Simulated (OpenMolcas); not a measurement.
# Mn⁴⁺: multiconfigurational calculation

- system: Mn⁴⁺, among 6 point charges of −1.6 e at 1.89 Å, trigonal prism (D3h), axial distortion 0.9, whose field is part of the energies.
- method: state-averaged CASSCF, active space 3 electrons in the shell 3d, basis ANO-RCC-VDZP, DKH2 scalar Hamiltonian, spin-orbit coupling by RASSI with atomic mean-field integrals (OpenMolcas)

### Input
```
&GATEWAY
Coord
1

Mn 0.0 0.0 0.0
Basis=ANO-RCC-VDZP
Group=NoSym
NoMove
AngMom=0.0 0.0 0.0
AMFI
XField
6 Angstrom 0
1.317406 0.000000 1.355191 -1.600000
-0.658703 1.140907 1.355191 -1.600000
-0.658703 -1.140907 1.355191 -1.600000
1.317406 0.000000 -1.355191 -1.600000
-0.658703 1.140907 -1.355191 -1.600000
-0.658703 -1.140907 -1.355191 -1.600000
&SEWARD
&RASSCF
FileOrb=start.orb
Symmetry=1
Spin=4
nActEl=3 0 0
Inactive=9
Ras2=5
CIRoot=10 10 1
SDav=10
CIMx=300
Iter=120 100
PrWF=0.3
OrbListing=Nothing
MaxOrb=0
>>> COPY $Project.JobIph JOB001
&RASSCF
FileOrb=start.orb
Symmetry=1
Spin=2
nActEl=3 0 0
Inactive=9
Ras2=5
CIRoot=40 40 1
SDav=40
CIMx=300
Iter=120 100
PrWF=0.3
OrbListing=Nothing
MaxOrb=0
>>> COPY $Project.JobIph JOB002
&RASSI
NrOfJobIphs=2 10 40
1 2 3 4 5 6 7 8 9 10
1 2 3 4 5 6 7 8 9 10 11 12 13 14 15 16 17 18 19 20 21 22 23 24 25 26 27
28 29 30 31 32 33 34 35 36 37 38 39 40
IphNames
JOB001
JOB002
EJob
SpinOrbit
DIPRint=1.0
SOCoupling=1000.0
Subsets=2
Property=9
'ANGMOM' 1 'ANGMOM' 2 'ANGMOM' 3 'MLTPL  1' 1 'MLTPL  1' 2 'MLTPL  1' 3
'AMFI' 1 'AMFI' 2 'AMFI' 3
SOProperty=3
'ANGMOM' 1 'ANGMOM' 2 'ANGMOM' 3
```

The file start.orb holds starting orbitals from an earlier step. A driver script formed the levels outside the program, from RASSI's spin-orbit matrix and the active-space energies, averaged over the components of each term or state.

Command:
```bash
OMP_NUM_THREADS=1 MOLCAS_MEM=1689 MOLCAS_PROJECT=a pymolcas a.inp > a.log  # once for each step of the input, in one work folder
```

### Output (extracts)
```
--- SEWARD ---
Basis set label: MN.ANO-RCC...5S4P2D1F.

      Electronic valence basis set:
      ------------------
      Associated Effective Charge  25.000000 au
      Associated Actual Charge     25.000000 au
      Nuclear Model: Point charge

      Shell  nPrim  nBasis  Cartesian Spherical Contaminant
         s      21       5        X
         p      15       4        X
         d      10       2                 X
         f       6       1                 X
                  Relativistic Douglas-Kroll-Hess integrals:
                    - DKH order of Hamiltonian: 2
                    - DKH order of Properties : 0
                  Atomic mean-field integrals
--- RASSCF ---
Wave function specifications:
      -----------------------------

      Number of closed shell electrons          18
      Number of electrons in active shells       3
      Max number of holes in RAS1 space          0
      Max nr of electrons in RAS3 space          0
      Number of inactive orbitals                9
      Number of active orbitals                  5
      Number of secondary orbitals              20
      Spin quantum number                      1.5
      State symmetry                             1
Orbital specifications:
      -----------------------

      Symmetry species                           1
                                                 a
      Frozen orbitals                            0
      Inactive orbitals                          9
      Active orbitals                            5
      RAS1 orbitals                              0
      RAS2 orbitals                              5
      RAS3 orbitals                              0
      Secondary orbitals                        20
      Deleted orbitals                           0
      Number of basis functions                 34
      Number of CSFs                            10
      Number of root(s) required                10
      Iter CI   SX   CI       RASSCF       Energy    max ROT     max BLB   max BLB  Level Ln srch  Step   QN
          iter iter root      energy       change     param      element    value   shift minimum  type update
 Nr of preliminary CI iterations:   1
      Total energies have been shifted. Add                -1000.00 au
        1   1    7    0  -163.87168203    0.00E+00  -2.39E-01*   9  22 1 -6.17E-01*  0.00   0.00    SX    NO
        2   1    7    0  -164.26472780   -3.93E-01* -4.41E-02    8  21 1  2.12E-01*  0.00   0.00    SX    NO
        3   1    7    0  -164.27779176   -1.31E-02* -2.92E-02    9  22 1 -4.60E-02*  0.00   0.00    SX    NO
        4   1    7    0  -164.27978991   -2.00E-03*  1.55E-02    8  21 1  2.45E-02*  0.00   0.00    SX    NO
        5   1    6    0  -164.28019398   -4.04E-04*  8.03E-03    9  22 1 -1.13E-02*  0.00   0.65    QN   YES
        6   1    6    0  -164.28035497   -1.61E-04*  2.43E-03    9  22 1 -8.80E-04*  0.00   1.00    QN   YES
        7   1    6    0  -164.28035586   -8.95E-07*  1.07E-03    9  22 1  7.00E-04*  0.00   0.56    LS   YES
        8   1    5    0  -164.28035740   -1.54E-06* -7.94E-05   10  18 1 -3.27E-05   0.00   1.00    QN   YES
        9   1    4    0  -164.28035741   -6.13E-09  -2.99E-05   10  18 1  1.89E-05   0.00   0.73    QN   YES
      Convergence after  9 iterations
       10   1    4    0  -164.28035741   -1.38E-09  -2.99E-05    7  14 1  3.68E-06   0.00   0.73    QN   YES
      Natural orbitals and occupation numbers for root  1
      sym 1:   0.921695   0.921695   1.000000   0.078305   0.078305
      Natural orbitals and occupation numbers for root  2
      sym 1:   0.780842   1.000000   0.219158   0.780842   0.219158
      Natural orbitals and occupation numbers for root  3
      sym 1:   0.780842   1.000000   0.219158   0.219158   0.780842
::    RASSCF root number  1 Total energy:  -1164.32442132
::    RASSCF root number  2 Total energy:  -1164.31614692
::    RASSCF root number  3 Total energy:  -1164.31614692
::    RASSCF root number  4 Total energy:  -1164.30192251
::    RASSCF root number  5 Total energy:  -1164.30191424
::    RASSCF root number  6 Total energy:  -1164.30121858
::    RASSCF root number  7 Total energy:  -1164.30121858
::    RASSCF root number  8 Total energy:  -1164.22592077
::    RASSCF root number  9 Total energy:  -1164.22592077
::    RASSCF root number 10 Total energy:  -1164.18874349
--- RASSCF ---
Wave function specifications:
      -----------------------------

      Number of closed shell electrons          18
      Number of electrons in active shells       3
      Max number of holes in RAS1 space          0
      Max nr of electrons in RAS3 space          0
      Number of inactive orbitals                9
      Number of active orbitals                  5
      Number of secondary orbitals              20
      Spin quantum number                      0.5
      State symmetry                             1
Orbital specifications:
      -----------------------

      Symmetry species                           1
                                                 a
      Frozen orbitals                            0
      Inactive orbitals                          9
      Active orbitals                            5
      RAS1 orbitals                              0
      RAS2 orbitals                              5
      RAS3 orbitals                              0
      Secondary orbitals                        20
      Deleted orbitals                           0
      Number of basis functions                 34
      Number of CSFs                            40
      Number of root(s) required                40
      Iter CI   SX   CI       RASSCF       Energy    max ROT     max BLB   max BLB  Level Ln srch  Step   QN
          iter iter root      energy       change     param      element    value   shift minimum  type update
 Nr of preliminary CI iterations:   1
      Total energies have been shifted. Add                -1000.00 au
        1   1    7    0  -164.14706370    0.00E+00  -1.59E-02   12  25 1 -1.25E-02*  0.00   0.00    SX    NO
        2   1    7    0  -164.14772543   -6.62E-04* -4.95E-03    9  22 1 -1.21E-02*  0.00   0.00    SX    NO
        3   1    6    0  -164.14780786   -8.24E-05*  2.96E-03    9  22 1  4.83E-03*  0.00   0.00    SX    NO
        4   1    6    0  -164.14782558   -1.77E-05*  2.04E-03    7  21 1 -2.31E-03*  0.00   0.00    SX    NO
        5   1    5    0  -164.14782981   -4.23E-06*  9.17E-04    7  21 1  1.10E-03*  0.00   0.65    QN   YES
        6   1    5    0  -164.14783151   -1.69E-06* -1.63E-04    9  22 1  6.06E-05   0.00   0.98    QN   YES
        7   1    4    0  -164.14783151   -8.15E-09  -5.79E-05    9  22 1 -4.71E-05   0.00   0.62    QN   YES
      Convergence after  7 iterations
        8   1    4    0  -164.14783152   -4.77E-09  -5.79E-05   14  17 1  3.98E-07   0.00   0.62    QN   YES
      Natural orbitals and occupation numbers for root  1
      sym 1:   0.167847   0.167789   0.916091   0.832182   0.916091
      Natural orbitals and occupation numbers for root  2
      sym 1:   0.167789   0.167847   0.916091   0.832182   0.916091
      Natural orbitals and occupation numbers for root  3
      sym 1:   0.500000   0.751985   0.500000   0.496031   0.751985
::    RASSCF root number  1 Total energy:  -1164.22946398
::    RASSCF root number  2 Total energy:  -1164.22946398
::    RASSCF root number  3 Total energy:  -1164.22158427
::    RASSCF root number  4 Total energy:  -1164.22155842
::    RASSCF root number  5 Total energy:  -1164.21660083
::    RASSCF root number  6 Total energy:  -1164.21660083
::    RASSCF root number  7 Total energy:  -1164.21509108
::    RASSCF root number  8 Total energy:  -1164.21260031
::    RASSCF root number  9 Total energy:  -1164.21260031
::    RASSCF root number 10 Total energy:  -1164.20886883
::    RASSCF root number 11 Total energy:  -1164.20886883
::    RASSCF root number 12 Total energy:  -1164.19883006
::    RASSCF root number 13 Total energy:  -1164.19463615
::    RASSCF root number 14 Total energy:  -1164.19463615
::    RASSCF root number 15 Total energy:  -1164.18850220
::    RASSCF root number 16 Total energy:  -1164.18850220
::    RASSCF root number 17 Total energy:  -1164.18350586
::    RASSCF root number 18 Total energy:  -1164.18350380
::    RASSCF root number 19 Total energy:  -1164.18014143
::    RASSCF root number 20 Total energy:  -1164.17795499
::    RASSCF root number 21 Total energy:  -1164.17795499
::    RASSCF root number 22 Total energy:  -1164.17397638
::    RASSCF root number 23 Total energy:  -1164.17397638
::    RASSCF root number 24 Total energy:  -1164.16851105
::    RASSCF root number 25 Total energy:  -1164.16817910
::    RASSCF root number 26 Total energy:  -1164.16817910
::    RASSCF root number 27 Total energy:  -1164.16572586
::    RASSCF root number 28 Total energy:  -1164.16572586
::    RASSCF root number 29 Total energy:  -1164.10252829
::    RASSCF root number 30 Total energy:  -1164.10250914
--- RASSI ---
SPIN-FREE ENERGIES:
  (Shifted by EMIN (a.u.) =      -1164.3244213156)

 SF State       Relative EMIN(au)   Rel lowest level(eV)    D:o, cm**(-1)      L_eff

     1             0.0000000000        0.0000000000              0.0000         3.0
     2             0.0082743950        0.2251577596           1816.0198         3.0
     3             0.0082743955        0.2251577726           1816.0199         3.0
     4             0.0224988094        0.6122237928           4937.9179         3.0
     5             0.0225070743        0.6124486931           4939.7318         3.0
     6             0.0232027321        0.6313785064           5092.4111         3.0
     7             0.0232027321        0.6313785064           5092.4111         3.0
    11             0.0949573337        2.5839206834          20840.7258         4.2
    12             0.0949573337        2.5839206834          20840.7258         4.2
     8             0.0985005419        2.6803362922          21618.3701         1.1
     9             0.0985005433        2.6803363290          21618.3704         1.1
    13             0.1028370445        2.7983385391          22570.1224         4.1
    14             0.1028628931        2.7990419135          22575.7955         4.1
    15             0.1078204861        2.9339448929          23663.8614         4.0
    16             0.1078204861        2.9339448929          23663.8614         4.0
    17             0.1093302389        2.9750273579          23995.2139         3.7
    18             0.1118210056        3.0428045734          24541.8740         3.9
    19             0.1118210056        3.0428045734          24541.8740         3.9
    20             0.1155524884        3.1443433949          25360.8398         5.0
    21             0.1155524884        3.1443433949          25360.8398         5.0
    22             0.1255912544        3.4175121333          27564.0943         1.7
    23             0.1297851696        3.5316343802          28484.5523         1.7
    24             0.1297851696        3.5316343802          28484.5523         1.7
    10             0.1356778244        3.6919816847          29777.8405         1.1
    25             0.1359191142        3.6985475152          29830.7975         4.8
    26             0.1359191142        3.6985475152          29830.7975         4.8
    27             0.1409154583        3.8345049646          30927.3683         4.9
    28             0.1409175185        3.8345610243          30927.8204         4.9
    29             0.1442798864        3.9260557164          31665.7749         2.4
    30             0.1464663258        3.9855517641          32145.6429         4.9
    31             0.1464663258        3.9855517641          32145.6429         4.9
    32             0.1504449373        4.0938152974          33018.8472         4.5
    33             0.1504449385        4.0938153294          33018.8474         4.5
    34             0.1559102621        4.2425343622          34218.3473         4.7
    35             0.1562422195        4.2515673819          34291.2035         2.1
    36             0.1562422195        4.2515673819          34291.2035         2.1
    37             0.1586954578        4.3183233972          34829.6271         2.3
    38             0.1586954585        4.3183234157          34829.6272         2.3
    39             0.2218930260        6.0380168360          48699.8901         3.0
    40             0.2219121764        6.0385379456          48704.0931         3.0
Eigenvalues of complex Hamiltonian:
   -----------------------------------
  (Shifted by EMIN (a.u.) =      -1164.3244213156)

 SO State       Relative EMIN(au)   Rel lowest level(eV)    D:o, cm**(-1)     J-value

     1            -0.0011109349        0.0000000000              0.0000         2.6
     2            -0.0011109349        0.0000000000              0.0000         2.6
     3            -0.0004692715        0.0174605524            140.8289         2.8
     4            -0.0004692715        0.0174605524            140.8289         2.8
     5             0.0074090635        0.2318409688           1869.9235         3.1
     6             0.0074090635        0.2318409688           1869.9235         3.1
     7             0.0084829775        0.2610636560           2105.6204         3.8
     8             0.0084829775        0.2610636560           2105.6204         3.8
     9             0.0086251793        0.2649331647           2136.8301         3.4
    10             0.0086251793        0.2649331647           2136.8301         3.4
    11             0.0089714015        0.2743543518           2212.8171         2.8
    12             0.0089714015        0.2743543518           2212.8171         2.8
    13             0.0189832741        0.5467912839           4410.1691         1.3
    14             0.0189832741        0.5467912839           4410.1691         1.3
    15             0.0207075095        0.5937101199           4788.5951         1.6
    16             0.0207075095        0.5937101199           4788.5951         1.6
    17             0.0214450042        0.6137783728           4950.4564         2.9
    18             0.0214450042        0.6137783728           4950.4564         2.9
    19             0.0226421310        0.6463538507           5213.1954         1.5
    20             0.0226421310        0.6463538507           5213.1954         1.5
    21             0.0232982740        0.6642084114           5357.2021         3.4
    22             0.0232982740        0.6642084114           5357.2021         3.4
    23             0.0247418544        0.7034902365           5674.0314         3.4
    24             0.0247418544        0.7034902365           5674.0314         3.4
    25             0.0252939029        0.7185122413           5795.1921         1.7
    26             0.0252939029        0.7185122413           5795.1921         1.7
    27             0.0258025808        0.7323540716           5906.8339         3.1
    28             0.0258025808        0.7323540716           5906.8339         3.1
    29             0.0941848486        2.5931303735          20915.0070         1.9
    30             0.0941848486        2.5931303735          20915.0070         1.9
    31             0.0949290744        2.6133817881          21078.3456         2.0
    32             0.0949290744        2.6133817881          21078.3456         2.0
    33             0.0971775753        2.6745666163          21571.8346         1.2
    34             0.0971775753        2.6745666163          21571.8346         1.2
    35             0.0978896156        2.6939422197          21728.1093         1.7
    36             0.0978896156        2.6939422197          21728.1093         1.7
    37             0.0985897998        2.7129952011          21881.7820         1.7
    38             0.0985897998        2.7129952011          21881.7820         1.7
    39             0.0993820478        2.7345533693          22055.6603         1.2
    40             0.0993820478        2.7345533693          22055.6603         1.2
    41             0.1022128936        2.8115846066          22676.9592         2.7
Weights of the five most important spin-orbit-free states for each spin-orbit state.

 SO State  Total energy (au)           Spin-free states, spin, and weights
 -------------------------------------------------------------------------------------------------------
    1        -0.001111       1 1.5  0.8931    2 1.5  0.0528    3 1.5  0.0528   17 0.5  0.0005   29 0.5  0.0002
    2        -0.001111       1 1.5  0.8931    2 1.5  0.0528    3 1.5  0.0528   17 0.5  0.0005   29 0.5  0.0002
    3        -0.000469       1 1.5  0.9536    3 1.5  0.0228    2 1.5  0.0228    6 1.5  0.0002    7 1.5  0.0002
    4        -0.000469       1 1.5  0.9536    3 1.5  0.0228    2 1.5  0.0228    6 1.5  0.0002    7 1.5  0.0002
    5         0.007409       2 1.5  0.4956    3 1.5  0.4956    1 1.5  0.0036    6 1.5  0.0024    7 1.5  0.0024
    6         0.007409       2 1.5  0.4956    3 1.5  0.4956    1 1.5  0.0036    6 1.5  0.0024    7 1.5  0.0024
    7         0.008483       2 1.5  0.4421    3 1.5  0.4421    1 1.5  0.1023    6 1.5  0.0064    7 1.5  0.0064
    8         0.008483       2 1.5  0.4421    3 1.5  0.4421    1 1.5  0.1023    6 1.5  0.0064    7 1.5  0.0064
    9         0.008625       3 1.5  0.4661    2 1.5  0.4661    1 1.5  0.0459    6 1.5  0.0104    7 1.5  0.0104
   10         0.008625       3 1.5  0.4661    2 1.5  0.4661    1 1.5  0.0459    6 1.5  0.0104    7 1.5  0.0104
   11         0.008971       3 1.5  0.4926    2 1.5  0.4926    7 1.5  0.0070    6 1.5  0.0070   15 0.5  0.0003
   12         0.008971       3 1.5  0.4926    2 1.5  0.4926    7 1.5  0.0070    6 1.5  0.0070   15 0.5  0.0003
```

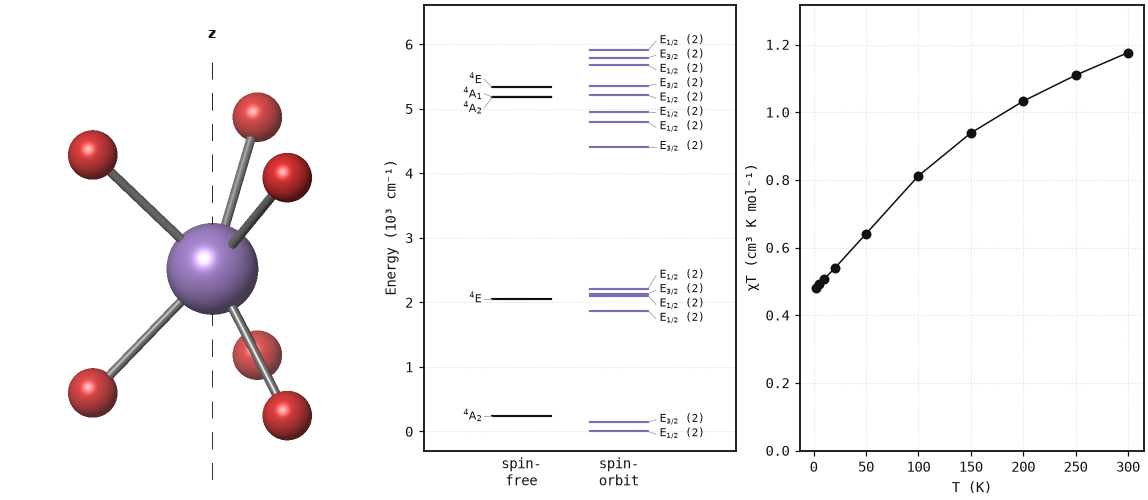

**Figure 1.** Mn⁴⁺ (3d³) among 6 point charges of −1.6 e at 1.89 Å, arranged as: trigonal prism (D3h), axial distortion 0.9, with its levels and susceptibility. Labels give the representation in O, Td, D4 or D3 as the site allows (double group for half-integer spin) where it could be assigned and, in brackets, the degeneracy; spin-free states, where drawn, share the zero of the spin-orbit levels. Powder susceptibility by Van Vleck's formula. The ground level is E₁/₂, a Kramers doublet, 100 % from states of spin multiplicity 4. Its principal g values are 1.98, 2.37 and 2.37. The next level lies at 141 cm⁻¹ (E₃/₂). The lowest spin-free state is ⁴A₂, from the free-ion F term; of the same spin there follow at 1,820 cm⁻¹ (⁴E), 4,940 cm⁻¹ (⁴A₂) and 4,940 cm⁻¹ (⁴A₁) above it. χT is 0.481 cm³ K mol⁻¹ at 2 K and 1.18 at 300 K, an effective moment of 3.07 μB.

### Results in brief

| quantity | value |
| --- | --- |
| outcome | converged |
| energy of the lowest spin-free term | −1164.32442 hartree |
| energy of the lowest spin-orbit level | −1164.32553 hartree |
| largest spread among components of a term | 0.0 cm⁻¹ |
| hardware | 1 thread of Arm Neoverse V2, 24 GiB of memory available, shared host |
| wall time | 8.7 s |

### Notes

Without dynamic correlation the splittings between terms come out too large, often by 20 to 50 %. Caveats: point charges lack covalency, field too small at true ligand charges.
